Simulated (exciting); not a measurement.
# The Ag L₃ edge of AgBr, electron and core hole interacting

AgBr, cubic, space group Fm3̄m (No. 225), with a = 5.740 Å. The absorbing Ag atom has six Br at 2.87 Å as nearest neighbours. The Ag L₃ edge comes from the Bethe–Salpeter equation on PBE bands in exciting, an all-electron program, with 19 empty bands on 4 × 4 × 4 k-points and a Lorentzian half width of 1.2 eV. The legend names which part of the interaction between the excited electron and the core hole is kept.

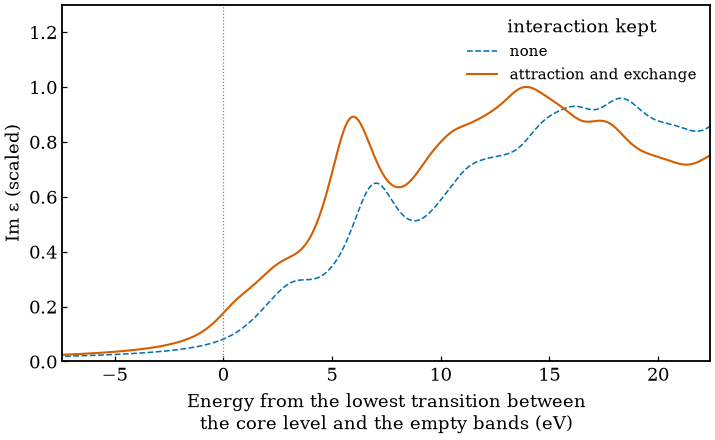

In the range drawn the curve without any interaction is highest at 16.2 and 18.3 eV, the one with the full interaction at 13.9 eV. Of the absorption drawn, the part below 3 eV rises from 5 to 8 %. The first bright line lies 0.2 eV above the plot's zero but 0.5 eV below the lowest transition that this mesh of k-points holds: the core hole attracts the electron, but whether it binds it this run doesn't tell. On 64 k-points such energies aren't converged. Leaving out the exchange part of the interaction changes the curve by at most 1 % of its height. With 64 k-points the small features at higher energy aren't all real. Absolute edge energies aren't given, since Kohn–Sham levels miss them by far.

Values given without a source come from calculations.

Wall times in the study that this comes from, which may hold more runs than are used here (exciting, PBE, LAPW, AgBr, 2 atoms, k-mesh 4×4×4), on shared hosts:

| run | empty bands | hardware | runs | wall time |
| --- | --- | --- | --- | --- |
| SCF | – | 2 MPI ranks of Arm Neoverse V1 | 2 | 20 to 21 s each |
| core-level BSE | 19 | 2 MPI ranks of Arm Neoverse V1 | 1 | 15 min |
| independent-particle core spectrum, from stored matrix elements | 19 | 2 threads of Arm Neoverse V1 | 1 | 3 s |
| core-level BSE without exchange, from stored matrix elements | 19 | 2 threads of Arm Neoverse V1 | 1 | 1.7 min |

Each time is that of one step. Some steps read the files of earlier runs, which need not all be listed here.
